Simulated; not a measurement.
# Bands by layer and vacuum level of the (001) face of hcp Tl (6-atom slab), part 2 of 3

How far below the vacuum do the levels of the (001) face of hcp Tl (6-atom slab) lie, and where along the normal do they sit? Spin–orbit coupling is left out of the bands unless a step names it.

DFT, PBEsol, plane-wave PAW, default files, scalar-relativistic.

So far. Step 2 (The crystal that the slab is cut from): At the Fermi level the DOS is 0.75 states/eV a cell, and on the broadened curves Tl 6p holds 73 % of the total there.

**3. Layer-resolved bands, DOS and potential**

System of this step: Tl. The cell holds 6 atoms: 6 Tl. Cell: a = 3.456 Å, b = 3.456 Å, c = 29.812 Å, α = 90.0°, β = 90.0°, γ = 120.0°. It derives from Tl. How the cell was made: stoichiometric; both faces alike. Regions: L1, 1 atom (1 Tl); L2, 1 atom (1 Tl); L3, 1 atom (1 Tl); rest, 3 atoms (3 Tl). Vacuum lies along c.

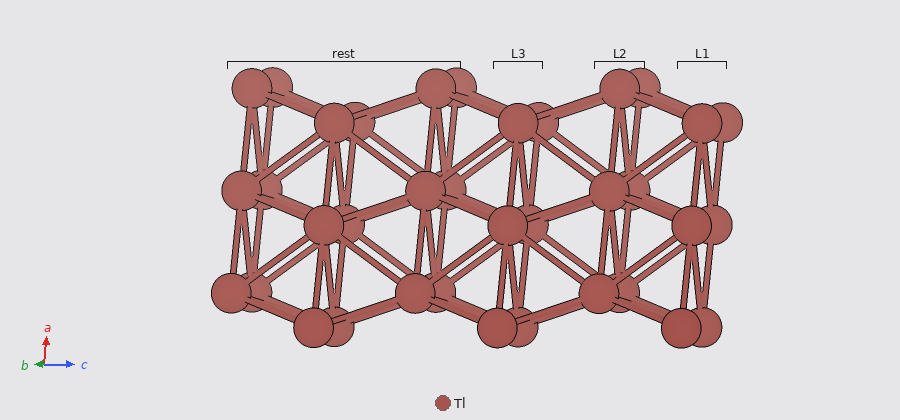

The cell of this step (thallium brown). 3×2×1 cells are drawn.

The main run: bands along the zone's path, each state's share in the top and middle regions, the DOS and the planar potential.

Contents of input.yaml:

```yaml
crystal:
  lattice:
    - [3.456, 0.0, 0.0]
    - [-1.728, 2.9929837955, 0.0]
    - [0.0, 0.0, 29.8125]
  atoms:
    - { symbol: Tl, position: [0.3333333333, 0.6666666667, 0.730416496] }
    - { symbol: Tl, position: [0.6666666667, 0.3333333333, 0.6376499573] }
    - { symbol: Tl, position: [0.3333333333, 0.6666666667, 0.546331237] }
    - { symbol: Tl, position: [0.6666666667, 0.3333333333, 0.453668763] }
    - { symbol: Tl, position: [0.3333333333, 0.6666666667, 0.3623500427] }
    - { symbol: Tl, position: [0.6666666667, 0.3333333333, 0.269583504] }
kpoints:
  mp_grid: { grid: [12, 12, 1] }
scf:
  occupations: { method: fermi_dirac, width: 0.05 }
  n_extra_bands: 11
hamiltonian:
  xc: pbesol
  pseudopotentials: { kind: paw }
output:
  forces: true
  write_potential: true
  volumetric_format: []
  efg: { contact_densities: true }
  dos:
    projected: true
    de: 0.05
    e_range: [-30, 12]
    method: { smearing: { sigma: 0.15, scheme: gaussian } }
  eigenstates:
    kpoints:
      - [0.33333333, 0.33333333, 0.0]
      - [0.31666667, 0.31666667, 0.0]
      - [0.3, 0.3, 0.0]
      - [0.28333333, 0.28333333, 0.0]
      - [0.26666667, 0.26666667, 0.0]
      - [0.25, 0.25, 0.0]
      # [... 40 more points ...]
      - [0.36666667, 0.26666667, 0.0]
      - [0.35, 0.3, 0.0]
    e_range: [-8.0, 4.0]
    unfold:
      supercell_matrix: [[1, 0, 0], [0, 1, 0], [0, 0, 1]]
      layers:
        axis: 3
        edges: [0.135412, 0.315967, 0.453616, 0.546384, 0.684033, 0.864588]
```

Launch:

```console
dft run input.yaml --threads 4 --pin off --max-ram 10240MiB --backend cpu --events-out ev --progress --plain --runs-dir out
```

Numbers of over 12 decimals in the logs are rounded to 6 here.

What it wrote:

```text
[...]
Crystal: 6 atoms, lattice volume = 308.373 Å³
Basis set: ecut = 420 eV, 5961 PW (Γ), exchange–correlation on 48×48×400 points (8 copies of the dense FFT grid, shifted against one another)
Bands: 50, of which v1, the nominal top of the filled ones, is band 39 counted from 1 (38 counted from 0)
Symmetry: 12 space group operations
[...]
k-points: 19 of 144
[...]
SCF iter   1: F=—  HF=-67773.594025 eV  |F-HF|=—  |Δ(HF+E_count)|=         —  Δρ=2.04e-3  dr2=2.42e-2  ethr=1.77e-3  ⟨swp⟩=6.9  Hψ=4057  notcnv=0  defer=13
[...]
SCF iter   7: F=-67773.586283 eV  HF=-67773.586283 eV  |F-HF|=1.83e-8  |Δ(HF+E_count)|=   7.18e-8  Δρ=2.51e-6  dr2=3.78e-8  ethr=1.28e-10  ⟨swp⟩=15.8  Hψ=7550  notcnv=0
SCF 1 converged in 7 iterations: F = -67773.586283 eV  dr2 = 3.78e-8
[...]
NSCF: frozen V_eff on 48 k-points
WARN: The output density's exchange-correlation potential varies sharply where the density is thin. Do not read a vacuum level from v_tot or v_xc, or from such a field of the output density. On a cell that repeats whose density bears no net charge and no dipole along the vacuum's axis use v_es (v_loc + v_h of the components); under efield.dipole_correction with no amplitude use v_es + v_field, which holds any externa [...]
SCF converged after 7 iterations
Free energy (F): -67773.586283 eV
[...]
Internal energy: -67773.561668 eV  (E = F + TS)
E sigma→0 (E₀):  -67773.573976 eV
Entropy (-TS):   -0.024614 eV (-4.102 meV/atom)
Fermi energy:    4.065156 eV
[...]
--- Forces (eV/Å), atoms counted from 1 ---
  atom   1  Tl    -0.00000000    -0.00000000    -0.00515058
  atom   2  Tl    -0.00000000    -0.00000000    -0.00319954
  atom   3  Tl    -0.00000000     0.00000000     0.00452950
  atom   4  Tl     0.00000000    -0.00000000    -0.00452950
  atom   5  Tl     0.00000000     0.00000000     0.00319954
  atom   6  Tl     0.00000000     0.00000000     0.00515058
  max |Σ_I F_I| component: 2.31e-18 eV/Å
[...]
atom   1  Tl V_zz =   +13.012728   η = 0.0000   by run symmetry: allowed
            electrostatic potential = -17127.066349 V   contact ρ = 15264614.889713 e/Å³
  atom   2  Tl V_zz =    -4.399666   η = 0.0000   by run symmetry: allowed
            electrostatic potential = -17127.149253 V   contact ρ = 15264551.703094 e/Å³
  atom   3  Tl V_zz =    -3.206503   η = 0.0000   by run symmetry: allowed
            electrostatic potential = -17127.188801 V   contact ρ = 15264583.550040 e/Å³
  atom   4  Tl V_zz =    -3.206503   η = 0.0000   by run symmetry: allowed
            electrostatic potential = -17127.188801 V   contact ρ = 15264583.550040 e/Å³
  atom   5  Tl V_zz =    -4.399666   η = 0.0000   by run symmetry: allowed
            electrostatic potential = -17127.149253 V   contact ρ = 15264551.703094 e/Å³
  atom   6  Tl V_zz =   +13.012728   η = 0.0000   by run symmetry: allowed
            electrostatic potential = -17127.066349 V   contact ρ = 15264614.889713 e/Å³
--- Band table (eV; the first three rows and the last of 19) ---
  k-point 0: bands = [... 35 lower, -1.6012, 1.6902, 3.1183, 4.9558, 6.6867, 7.4854, 8.2602, 8.5218, ... 7 higher]
  k-point 1: bands = [... 35 lower, -1.5034, 1.8512, 3.2498, 5.0623, 6.7820, 7.5971, 8.3620, 8.6235, ... 7 higher]
  k-point 2: bands = [... 35 lower, -1.2084, 2.3191, 3.6276, 5.3447, 7.0025, 7.9006, 8.2547, 8.5663, ... 7 higher]
  k-point 18: bands = [... 35 lower, -0.0446, 2.8327, 3.2403, 3.3865, 3.3865, 3.9144, 4.1880, 4.1880, ... 7 higher]
```

Elapsed: 9.9 s, on 4 threads of Intel Xeon Platinum 8375C at 2.90GHz (Ice Lake), shared host; peak memory 1.1 GiB; 37 s of CPU time.

Numbers from this step:

- free energy: -67773.5863 eV
- energy at zero smearing: -67773.5740 eV
- smearing term TS: 0.02461 eV
- Fermi energy: 4.065 eV
- symmetry operations: 12
- share of occupied states in no projected shell: 0.0016 of the occupied states in the window
- DOS at the Fermi level: 3.177 states/eV/cell
- work function, upper face: 3.739 eV
- work function, lower face: 3.739 eV

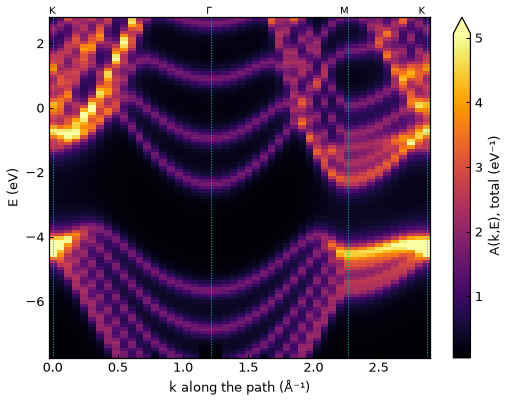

A(k,E), total over k along the path and E. Zero: Fermi level.

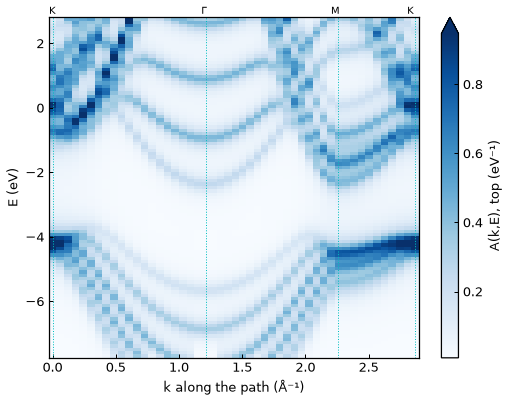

A(k,E), top over k along the path and E. Zero: Fermi level.

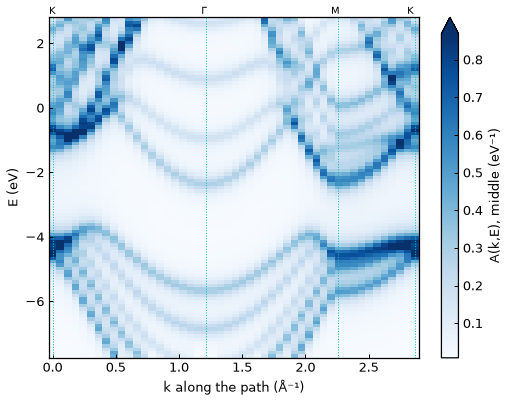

A(k,E), middle over k along the path and E. Zero: Fermi level.

Peaks of A(k,E) at the labelled points: for each region the eleven nearest the zero at most, each over 6 % of that point's highest, and the highest may be left out; weight and spread sum the levels within three half widths or 0.3 eV, so near peaks share levels. Peaks of the spectral function, the first 40 of 63 rows:

```csv
point,weight on,E (eV),A (1/eV),weight near the peak,rms spread of levels (eV)
K,total,-4.34,6.151,6,0.177
K,total,-1.18,2.539,4,0.227
K,total,-0.72,4.978,5,0.347
K,total,0.1,4.422,4,0.289
K,total,0.64,2.683,5,0.487
K,total,1.22,3.99,4,0.336
K,total,2.44,1.953,1,0
K,top,-4.16,1.116,0.987,0.154
K,top,-0.72,0.692,0.715,0.339
K,top,0.1,0.97,0.959,0.3
K,top,0.64,0.632,1.081,0.473
K,top,1.22,0.761,0.829,0.353
K,top,2.44,0.202,0.082,0
K,middle,-4.52,1.025,0.999,0.207
K,middle,-4.14,0.845,0.999,0.207
K,middle,-1.22,0.57,0.77,0.262
K,middle,-0.68,0.895,0.991,0.383
K,middle,-0.14,0.58,0.831,0.331
K,middle,0.66,0.346,0.653,0.456
K,middle,1.22,0.714,0.618,0.294
K,middle,2.44,0.426,0.234,0
Γ,total,-6.86,1.638,1,0
Γ,total,-5.66,1.644,1,0
Γ,total,-2.38,1.64,1,0
Γ,total,-0.94,1.652,1,0
Γ,total,0.9,1.646,1,0
Γ,total,2.62,1.715,1,0
Γ,top,-6.88,0.331,0.204,0
Γ,top,-5.66,0.194,0.115,0
Γ,top,-2.38,0.257,0.154,0
Γ,top,-0.94,0.439,0.268,0
Γ,top,0.9,0.453,0.277,0
Γ,top,2.62,0.447,0.267,0
Γ,middle,-6.86,0.254,0.154,0
Γ,middle,-5.66,0.318,0.195,0
Γ,middle,-2.38,0.289,0.178,0
Γ,middle,-0.94,0.177,0.106,0
Γ,middle,0.9,0.195,0.119,0
Γ,middle,2.62,0.176,0.107,0
M,total,-5.44,2.596,3,0.322
```

The DOS has structure finer than the step of the table below, so its rows give means over 1 eV, whole bins alone (the curve runs from -13.8 to 3.12 eV). Peaks (eV: height): total -11.6: 77.3; Tl 5d -11.6: 76.4; Tl 6p -1.2: 3.65, 1.5: 3.71, 2.0: 3.39, 3.0: 3.87; Tl 6s -7.2: 1.26, -6.4: 1.67, -5.4: 2.66, -4.2: 3.69.

The DOS by E, zero at the Fermi level; means over each step; values in states/eV/cell:

```
E (eV)   total    Tl 5d    Tl 6p    Tl 6s
   -13       0        0        0        0
   -12    22.7     22.4    0.156    0.133
   -11    37.3     37.0    0.207   0.0647
   -10   0.234  0.00142   0.0562    0.176
    -9   0.874   0.0153    0.336    0.521
    -8    1.31   0.0363    0.560    0.709
    -7    1.69   0.0544    0.688    0.946
    -6    2.36   0.0770    0.777     1.50
    -5    2.91   0.0769    0.625     2.20
    -4    2.61   0.0418    0.320     2.24
    -3  0.0124        0  0.00804  0.00417
    -2    1.10  0.00942    0.998   0.0845
    -1    3.32   0.0444     2.80    0.440
     0    3.21   0.0357     2.53    0.591
     1    3.08   0.0313     2.39    0.586
     2    3.15   0.0339     2.66    0.371
```

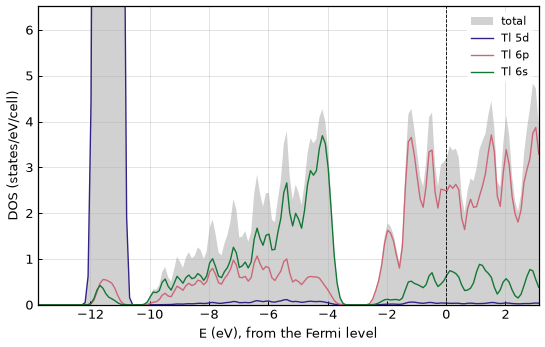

DOS against E. The peaks of deep states run off the scale.

Sums over each group's atoms; a table of it gives point samples, which can step over narrow peaks. Table of DOS of the group by E, zero at the Fermi level; 7 of 12 lines; values in states/eV:

```
E (eV)  other layers: Tl 5d  layer 1: Tl 5d  layer 2: Tl 5d  layer 3: Tl 5d  other layers: Tl 6p  other layers: Tl 6s  layer 2: Tl 6p
   -12                 3.52            1.30            1.23           0.988               0.0199               0.0275         0.00585
   -10               2.1e-4          9.4e-5          7.0e-5          4.2e-5               0.0149               0.0793         0.00536
    -8               0.0210         0.00595         0.00721         0.00780                0.325                0.409           0.141
    -6               0.0368         0.00893          0.0146          0.0133                0.369                0.692           0.129
    -4               0.0232         0.00576         0.00789         0.00952                0.164                 1.46          0.0592
    -2              0.00637         0.00185         0.00233         0.00219                0.706               0.0528           0.242
     0               0.0177         0.00525         0.00620         0.00624                 1.27                0.310           0.436
     2               0.0181         0.00416         0.00734         0.00661                 1.48                0.244           0.432
```

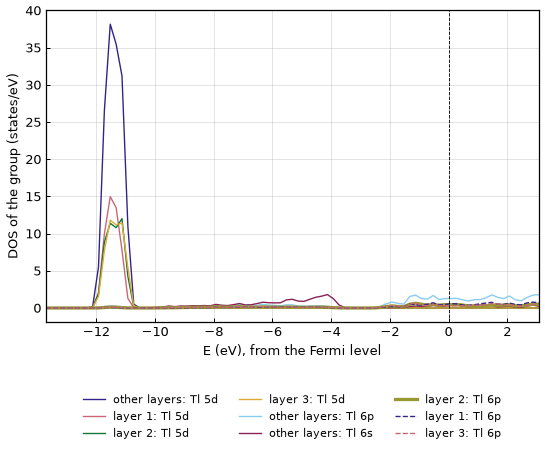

DOS of the group against E.

This run's widths, added to any smearing of the DOS itself: Gaussian 0.2 eV, Lorentzian 0.1 eV plus 0.03 an eV of depth. Table of intensity by binding energy, zero at the Fermi level; values in % of the maximum within 13 eV:

```
binding energy (eV)  21.2 eV  150 eV  1486.7 eV  5950 eV
                  0     43.3   0.443      0.323    0.585
                  2     36.1   0.394      0.307    0.528
                  4     32.8    1.14      0.902     1.80
                  6     36.5    1.14      0.893     1.47
                  8     23.2    1.18       1.08     1.42
                 10     3.31    4.37       4.79     4.96
                 12        -    35.3       34.9     34.7
```

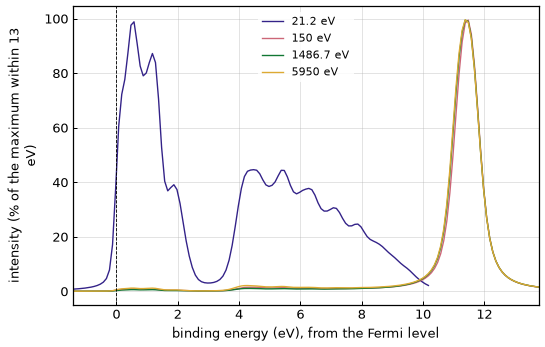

Intensity against binding energy.

Maxima picked by a test of local sharpness, so broad peaks and shoulders can be missing; peaks within 0.45 eV of a curve's cut are left out. Valence peaks, by row:

| photon energy (eV) | binding energy (eV) | height (% of the maximum within 13 eV) | main shell | its share (%) |
| --- | --- | --- | --- | --- |
| 21.2 | 7.85 | 24.79 | Tl 6p | 64.59 |
| 21.2 | 7.1 | 30.77 | Tl 6p | 64.29 |
| 21.2 | 6.3 | 37.8 | Tl 6p | 59.81 |
| 21.2 | 5.4 | 44.73 | Tl 6p | 50.61 |
| 21.2 | 4.5 | 44.67 | Tl 6s | 64.1 |
| 21.2 | 1.85 | 39.14 | Tl 6p | 95.27 |
| 21.2 | 1.2 | 87.55 | Tl 6p | 95.11 |
| 21.2 | 0.55 | 100 | Tl 6p | 94.42 |
| 150 | 11.45 | 100 | Tl 5d | 99.89 |
| 1487 | 11.4 | 100 | Tl 5d | 99.92 |
| 5950 | 11.4 | 100 | Tl 5d | 99.82 |

The planar mean, electrostatic potential oscillates, so the rows of the table below give means over windows of 2.76 Å about each position, cut where the curve ends. Its maxima inside the range that stand out by 2 % of the span (Å: eV): 9.4: 1.36, 12.2: 1.33, 14.9: 1.51, 17.6: 1.33, 20.4: 1.36. Its minima: 8.0: -12.0, 10.7: -11.9, 13.6: -12.0, 16.2: -12.0, 19.1: -11.9, 21.8: -12.0.

From the Fermi level. Table of planar mean, electrostatic potential by z; means over each step:

| z (Å) | planar mean, electrostatic potential (eV) |
| --- | --- |
| 1.38 | 3.74 |
| 4.14 | 3.72 |
| 6.90 | -2.15 |
| 9.66 | -5.12 |
| 12.42 | -5.26 |
| 15.18 | -5.06 |
| 17.94 | -5.25 |
| 20.70 | -5.14 |
| 23.46 | 0.873 |
| 26.22 | 3.73 |
| 28.98 | 3.74 |

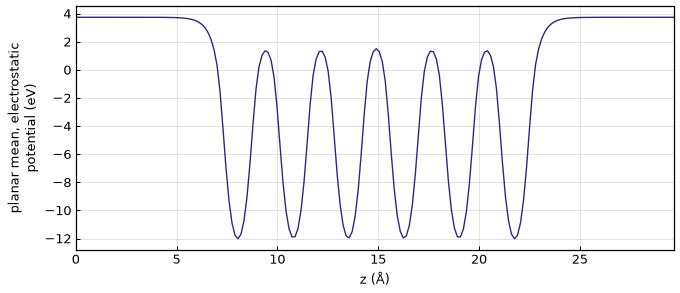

Planar mean, electrostatic potential against z.

Recipe: projected DOS times atomic cross section and asymmetry factor (unpolarised light, 54.7° from the beam), occupied states only, Fermi edge at 20 K, a Lorentzian width of 0.1 eV growing by 0.03 eV per eV of binding energy, and a resolution of 0.2 eV. Each atom is damped by exp[−depth/(λ cos θ)], θ = 75° from the normal, λ from the universal curve. Curves are cut 10 eV under the photon energy, above any shell that the free atom's threshold puts out of reach, or at the lower edge of the window: 10.2 eV at 21.2 eV, 13.8 eV at 150 eV, 13.8 eV at 1486.7 eV and 13.8 eV at 5950 eV. Matrix elements of the solid and inelastic losses aren't modelled, nor non-dipole terms, which matter above 3 keV.

Share of each shell in the spectrum's area (%), by photon energy:

```
shell  21.2 eV  150 eV  1486.7 eV  5950 eV
Tl 6s     28.0     3.2        1.9      4.3
Tl 6p     72.0     1.3        0.8      1.7
Tl 5d      0.0    95.6       97.2     94.0
```

Cross sections used, in Mb an electron:

```
shell  21.2 eV  150 eV  1486.7 eV  5950 eV
Tl 6s     0.21  0.0087     4.1e-4   3.9e-5
Tl 6p     0.60  0.0040     1.9e-4   1.6e-5
Tl 5d        -   0.042     0.0032   1.3e-4
```

Regions along c: top from 20.4 to 25.8 Å, middle from 13.5 to 16.3 Å.

States with weight above 0.08 nearest the zero at K of the zone, within the window kept, -8.0 to 2.8 eV (levels that the program groups as degenerate share a row):

```
E (eV)  weight, total  weight, top  weight, middle
 -4.11           2.00         0.49            0.39
 -1.23           1.00         0.06            0.28
 -0.82           1.00         0.17            0.04
 -0.68           2.00         0.24            0.46
 -0.15           1.00         0.25            0.22
  0.12           2.00         0.44            0.15
  0.65           1.00         0.26            0.12
  1.21           2.00         0.38            0.38
  1.59           1.00         0.19            0.12
  2.44           1.00         0.08            0.23
```

States with weight above 0.08 nearest the zero at Γ of the zone, within the window kept, -8.0 to 2.8 eV (levels that the program groups as degenerate share a row):

```
E (eV)  weight, total  weight, top  weight, middle
 -6.87           1.00         0.20            0.15
 -5.67           1.00         0.12            0.20
 -2.38           1.00         0.15            0.18
 -0.95           1.00         0.27            0.11
  0.89           1.00         0.28            0.12
  2.62           1.00         0.27            0.11
```

States with weight above 0.08 nearest the zero at M of the zone, within the window kept, -8.0 to 2.8 eV (levels that the program groups as degenerate share a row):

```
E (eV)  weight, total  weight, top  weight, middle
 -4.63           1.00         0.08            0.24
 -4.50           1.00         0.25            0.17
 -4.44           1.00         0.17            0.06
 -2.35           1.00         0.19            0.23
 -2.16           1.00         0.07            0.19
 -1.71           1.00         0.34            0.07
 -1.23           1.00         0.09            0.14
 -0.80           1.00         0.26            0.15
  0.08           1.00         0.11            0.22
  1.77           1.00         0.17            0.17
```

The largest force component on a free atom is 0.005 eV/Å, so the atoms are at rest for these settings too. At the Fermi level the DOS is 3.18 states/eV a cell, and on the broadened curves Tl 6p holds 78 % of the total there.

(Part 2 of 3 ends here.)

[Logs are printed without paths, hosts, clocks, repeated set-up lines and the standing remarks that a program may print on its own settings, such as how far it seeks lower states.]

[Hosts, paths, dates, database ids (printed as entryN), source tags and the programs' standing remarks are cut or masked in the printed files.]

[Maps of the electrostatic potential energy from the program leave out the sawtooth potential of an applied field or a dipole correction, so their vacuum need not be flat; work functions include it.]
